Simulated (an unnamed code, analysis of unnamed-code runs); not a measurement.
# Charge state 0 of F_O in SiO2 (P3_121), part 2 of 2

Wanted: the geometry of F_O at charge 0 in SiO2 (P3_121), and the states that it brings. We take a cell of 72 host atoms with 1 O taken out and 1 F put in.

unnamed code; plane-wave PAW DFT, PBE; relaxation and single points of a defect supercell.

So far. Step 2 (Relaxation, PBE): Among the bonds that opened: Si30–F14 1.63 to 2.60 Å.

### Step 3. Single point on the relaxed structure

Level of this step: plane-wave PAW DFT, PBE; single point of a neutral defect supercell on the structure relaxed with PBE; PAW set soft_1 (unnamed code).

This run also reports how far each state near the gap is spread, and the spin density at the nuclei.

Contents of q0_M1.point/input.yaml:

```yaml
crystal:
  checkpoint: "../q0_M1.relax_smeared.run"
  host: checkpoint
basis:
  ecutwfc: 420
  xc_grid: 2
hamiltonian:
  xc: pbe
  pseudopotentials: { kind: paw, paw: { folder: soft_1 } }
kpoints:
  mp_grid: { grid: [1, 1, 1] }
magnetization:
  spin_polarized: true
  initial_magnetization: 1
  spin_locking: { lock_magnetization: hard }
scf:
  occupations: { method: fermi_dirac, width: 0.01 }
  max_iter: 80
output:
  forces: true
  eigenvalues: true
  charged_corrections:
    epsilon: [2.49, 2.49, 2.52]
    static_epsilon: [4.64, 4.64, 4.86]
    defect_position: [0.292776, 0.420713, 0.563902]
  eigenstates: { localisation: true }
  populations: true
  efg: {}
  band_densities: [{ bands: [v1, v1] }, { bands: [c1, c1] }]
  write_density: true
  write_potential: true
  volumetric_format: npy
checkpoint:
  read: "../q0_M1.relax_smeared.run"
  write: "../q0_M1.point.run"
  compress: false
  write_wavefunctions: false
  write_every: 100000
```

On the command line:

```console
dft run input.yaml --threads 4 --pin off --max-ram 7536MiB --backend cpu --events-out ev --progress --plain --runs-dir out
```

Numbers of over 12 decimals in the logs are rounded to 6 here.

Log:

```text
[...]
crystal.checkpoint: the structure is that of <dir>, a `relax` run, at its step 15: its result, under pbe at a charge of 0 e; 72 atoms read, 0 with a starting moment; crystal.structure_sha256 for this input is
[...]
Crystal: 72 atoms, lattice volume = 962.188 Å³
Basis set: ecut = 420 eV, 18793 PW (Γ), exchange–correlation on 144×144×150 points (8 copies of the dense FFT grid, shifted against one another)
Bands: 265, of which v1, the nominal top of the filled ones, is band 193 counted from 1 (192 counted from 0)
Symmetry: 1 space group operations
[...]
k-points: 1
[...]
Starting moments: Σ|m| = 1 μB on 72 of 72 sites; this step starts from the density that it was given
[...]
SCF iter   1: F=—  HF=-42815.874749 eV  |F-HF|=—  |Δ(HF+E_count)|=         —  Δρ=1.03e-6 (↑1.03e-6 ↓9.51e-7)  dr2=3.20e-8  dr2_m=2.21e-10  M=1.000 μB ∫|m|=1.036 μB  β_m=0.30  ethr=2.62e-11  ⟨swp⟩=3.5  Hψ=1261  notcnv=0
[...]
SCF iter   2: F=-42815.874749 eV  HF=-42815.874749 eV  |F-HF|=2.15e-9  |Δ(HF+E_count)|=  2.33e-10  Δρ=6.70e-7 (↑6.70e-7 ↓6.33e-7)  dr2=1.49e-8  dr2_m=1.24e-10  M=1.000 μB ∫|m|=1.036 μB  ethr=8.32e-12  ⟨swp⟩=8.0  Hψ=2867  notcnv=0
SCF 1 converged in 2 iterations: F = -42815.874749 eV  dr2 = 1.49e-8
[...]
SCF converged after 2 iterations
Magnetization: 1.0000 μB (193.0000 up, 192.0000 down)
Absolute magnetization: 1.0376 μB (∫|ρ↑−ρ↓|, with the PAW one-centre terms)
[...]
Per-site moments (μB) at R_I (Å): [(4.709908758663009e-6, 0.671048), (3.9906287578031504e-5, 0.670975), (3.426285747869265e-5, 0.666795), [... 69 left out ...]
Free energy (F): -42815.874749 eV
[...]
Internal energy: -42815.874749 eV  (E = F + TS)
E sigma→0 (E₀):  -42815.874749 eV
Fermi energy:    5.900859 (↑ 6.440586, ↓ 4.353252) eV
[...]
--- Forces (eV/Å), atoms counted from 1 ---
  atom   1  Si    -0.00047291     0.00055503     0.00038396
  atom   2  Si    -0.00174387    -0.00063368    -0.00262262
  [... 1 atom left out ...]
  atom   4  O     -0.00056806     0.00230340     0.00364405
  [... 4 atoms left out ...]
  atom   9  O     -0.00197988     0.00075218     0.00095511
  atom  10  Si     0.00363658    -0.00285559    -0.00194567
  [... 3 atoms left out ...]
  atom  14  F     -0.00447230     0.00165642     0.00415504
  atom  15  O     -0.00076075    -0.00040427    -0.00416628
  atom  16  O     -0.00162836     0.00417520    -0.00132431
  [... 13 atoms left out ...]
  atom  30  Si    -0.00270920     0.00927263     0.00984865
  [... 3 atoms left out ...]
  atom  34  O      0.00323214    -0.00637778    -0.00265033
  atom  35  O      0.00183179    -0.00525163    -0.00631431
  [... 9 atoms left out ...]
  atom  45  O      0.00123166     0.00117272     0.00147808
  [... 27 atoms left out ...]
  max |Σ_I F_I| component: 6.48e-5 eV/Å
--- PAW observables at the nuclei: V_zz in 10²¹ V/m², potentials from the cell's mean, atoms counted from 1 ---
  [... 6 lines on atoms farther from the defect left out ...]
  atom   4  O  V_zz =   +10.258725   η = 0.1810   by run symmetry: allowed
            electrostatic potential = -618.446994 V   contact ρ = 2157.178730 e/Å³   contact ρ_s (e/Å³): all electrons +0.042048, valence +0.045000
  [... 8 lines on atoms farther from the defect left out ...]
  atom   9  O  V_zz =    +9.660578   η = 0.2307   by run symmetry: allowed
[...]
atom  10  Si V_zz =    +2.196353   η = 0.1530   by run symmetry: allowed
[...]
atom  14  F  V_zz =   +11.839208   η = 0.1014   by run symmetry: allowed
[...]
atom  15  O  V_zz =    +8.683705   η = 0.3309   by run symmetry: allowed
[...]
atom  16  O  V_zz =    +9.767519   η = 0.2447   by run symmetry: allowed
[...]
atom  30  Si V_zz =    +1.759536   η = 0.7677   by run symmetry: allowed
[...]
atom  34  O  V_zz =    +9.294778   η = 0.3182   by run symmetry: allowed
[...]
atom  35  O  V_zz =    +9.781622   η = 0.1301   by run symmetry: allowed
[...]
atom  45  O  V_zz =    +9.579277   η = 0.2377   by run symmetry: allowed
[...]
--- Band table (eV) ---
[...]
--- Löwdin populations: 72 sites ---
  site symbol       q [e]    m [muB]
     0     Si      2.2711     0.0005
     1     Si      2.2684     0.0008
  [... 1 atom left out ...]
     3      O      6.7525     0.0028
  [... 4 atoms left out ...]
     8      O      6.7621     0.0010
     9     Si      2.2229     0.0147
  [... 3 atoms left out ...]
    13      F      7.4301     0.0359
    14      O      6.7336     0.0783
    15      O      6.7486     0.0030
  [... 13 atoms left out ...]
    29     Si      2.6803     0.6732
  [... 3 atoms left out ...]
    33      O      6.7395     0.0555
    34      O      6.7442     0.0366
  [... 9 atoms left out ...]
    44      O      6.7545     0.0021
  [... 27 atoms left out ...]
  spilling = 0.013539 (of n_electrons = 385.000000)
--- Band densities, each state counted as filled ---
  window                                       electrons  max residual (eV)  cut levels
  bands: [v1, v1]                    1.000000 + 1.000000             4.6e-5           0
  bands: [c1, c1]                    1.000000 + 1.000000             3.1e-5           0
```

Elapsed: 16 s, on 4 threads of Arm Neoverse V2, shared host; peak memory 1.6 GiB; 62 s of CPU time.

States next to the filling edge at the first k-point, on the run's own zero (eigenstates.tsv). The participation number counts the atoms that a state is spread over, of 72; bands count from 0.

```tsv
spin	band	energy (eV)	occupation	participation	largest share on	share
down	186	1.792	1.00	22.6	O41	0.09
down	187	1.829	1.00	38.8	O36	0.06
down	188	1.865	1.00	32.0	O67	0.06
down	189	1.913	1.00	31.7	O58	0.08
down	190	1.919	1.00	29.5	O70	0.07
down	191	1.993	1.00	36.1	O8	0.06
down	192	6.713	0.00	5.2	Si30	0.40
down	193	7.954	0.00	44.0	Si30	0.10
down	194	9.454	0.00	58.3	O4	0.04
down	195	9.622	0.00	52.0	O50	0.04
down	196	9.726	0.00	58.0	O27	0.03
up	187	1.825	1.00	39.3	O36	0.05
up	188	1.862	1.00	31.1	O67	0.07
up	189	1.909	1.00	31.5	O58	0.08
up	190	1.915	1.00	28.7	O70	0.07
up	191	1.984	1.00	36.8	O8	0.06
up	192	5.088	1.00	3.5	Si30	0.50
up	193	7.793	0.00	68.3	Si30	0.02
up	194	9.409	0.00	54.9	Si30	0.04
up	195	9.599	0.00	55.3	O16	0.04
up	196	9.668	0.00	52.6	Si30	0.04
up	197	9.820	0.00	50.8	Si12	0.04
```

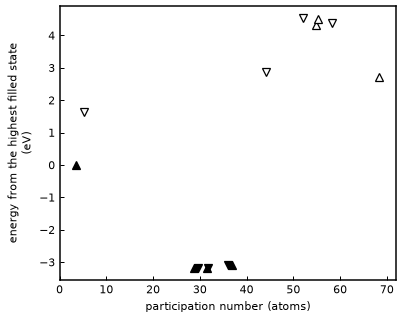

States next to the filling edge at the first k-point: energy against spread. Filled marks are occupied, open marks empty; triangles up and down are the spins.

Under PBE at the zone centre alone, the highest filled state is spin up, spread over 3 of 72 atoms, and the lowest empty one, 1.63 eV above it, is spin down, spread over 5 of 72 atoms.

Löwdin populations of the atoms near the centre, and their excess over far atoms of the same element, which can also hold differences between inequivalent host sites (the log counts sites from 0):

```tsv
atom	distance from the centre (Å)	electrons	excess
F14	0.80	7.430	-
Si10	1.85	2.223	-0.049
Si30	1.87	2.680	0.409
O16	2.55	6.749	-0.007
O35	2.67	6.744	-0.012
O4	2.72	6.752	-0.003
O34	2.86	6.740	-0.016
O15	3.06	6.734	-0.022
```

The largest moments in the atoms' spheres: Si30 0.11, O15 0.07, O34 0.05, F14 0.05, O35 0.04, O54 0.00 μB.

Contact couplings A = (2/3) μ0 ge μB gN μN ρs / (2S h), for each element's most abundant magnetic isotope:

```tsv
atom	isotope	distance from the centre (Å)	contact spin density (e/Å³)	A (MHz)
Si30	29Si	1.87	9.79	-1289.7
F14	19F	0.80	1.14	710.3
O35	17O	2.67	1.13	-101.2
O15	17O	3.06	0.898	-80.7
O34	17O	2.86	0.783	-70.3
Si65	29Si	4.08	0.270	-35.6
O16	17O	2.55	0.161	-14.4
O32	17O	4.93	0.0801	-7.2
O45	17O	3.42	0.0779	-7.0
O54	17O	5.45	0.0737	-6.6
```

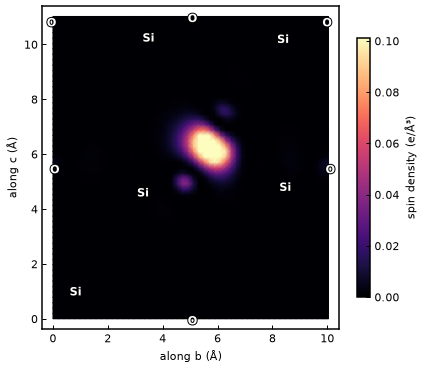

Spin density in the bc plane at fractional x = 0.293, through the centre, with atoms of Si and O within 0.45 Å of it.

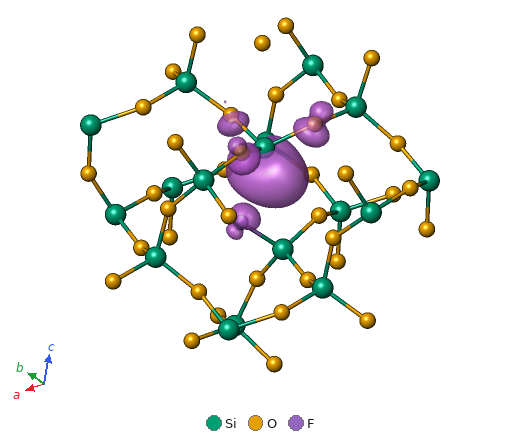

Surface of spin density = 0.03 e/Å³, which holds about 70 % of the integral of its size. Atoms within 5.5 Å of the centre are drawn. Bonds to atoms that aren't drawn are left out.

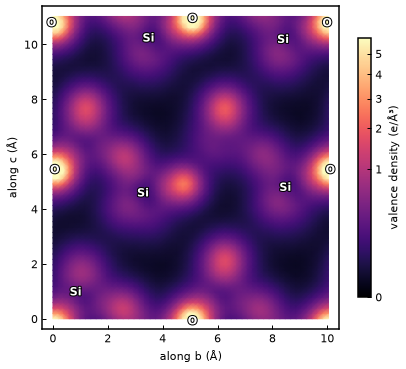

Valence density in the bc plane at fractional x = 0.293, through the centre, with atoms of Si and O within 0.45 Å of it. It is the smooth field of the valence electrons, not physical close to the nuclei. The colour scale is stretched toward low values.

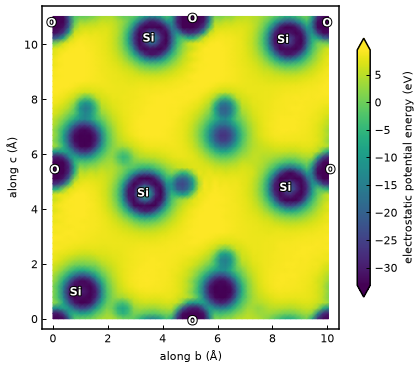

Electrostatic potential energy in the bc plane at fractional x = 0.293, through the centre, with atoms of Si and O within 0.45 Å of it. With pseudopotentials it is smooth inside the atoms' cores, unlike the true potential.

From the caveats of place-levels on the PBE run of this state at the zone centre alone, each cut to its opening words:

- charge 0 (1 μB): its only k-point is the zone centre, where a defect's energies can be off by tenths of an eV or more
- charge 0 (1 μB): its displacements don't fall off away from the defect: farther atoms stand 0.063 Å off the host's places
- charge 0 (1 μB): flagged: stability check not made

### Step 4. Summary of results

| Property | Result |
| --- | --- |
| charge | 0 |
| total moment | 1.00 μB, locked in the input |
| energy gained in the first finished relaxation of this state as set up | 4.81 eV, from the randomly displaced start |
| largest displacement from the ideal sites | 0.80 Å |
| neighbours of F14 | Si 1.61, O 2.48, Si 2.60, O 2.63, O 2.70, O 3.04 Å |
| move of F14 off its site | 0.80 Å |
| highest filled state at the first k-point | spin up, spread over 3 of 72 atoms |
| lowest empty state at the first k-point | 1.63 eV above it, spin down, spread over 5 of 72 atoms |
| largest contact hyperfine coupling | -1290 MHz (29Si, Si30) |

In words: At charge 0 the cell relaxes by 4.81 eV from its start (a figure that depends in part on that start) in its first finished relaxation; after the last one (PBE) atoms stand up to 0.80 Å from the ideal sites; at the first k-point the highest filled state is spread over 3 of 72 atoms and the lowest empty one lies 1.63 eV above it. place-levels (PBE) holds charge 0 at 1 μB, and puts (+1/0) at 4.19 eV above the valence top, with a gap of 5.68 eV. The energy fell by 4.815 eV from the randomly displaced start; against the sites as typed, F14 ends farthest off, by 0.80 Å, once the mean shift is taken out. F14 ends 0.80 Å from where it was put, so the defect's name tells the start alone. Limits: sampling at the zone centre alone can move energies of charged and open-shell states by tenths of an eV or more in cells of this size; PBE makes the gap too small and tends to spread out bound carriers.

[Logs are printed without paths, hosts, clocks, repeated set-up lines and the standing remarks that a program may print on its own settings, such as how far it seeks lower states.]

[Hosts, paths, dates, database ids (printed as entryN), source tags and the programs' standing remarks are cut or masked in the printed files.]

[A defect's name tells the site on which it was built; relaxed atoms can leave that site.]

[For some hosts the program warned that the k-mesh of the response run may be too coarse for force constants and the static dielectric constant; such warnings are not shown here.]
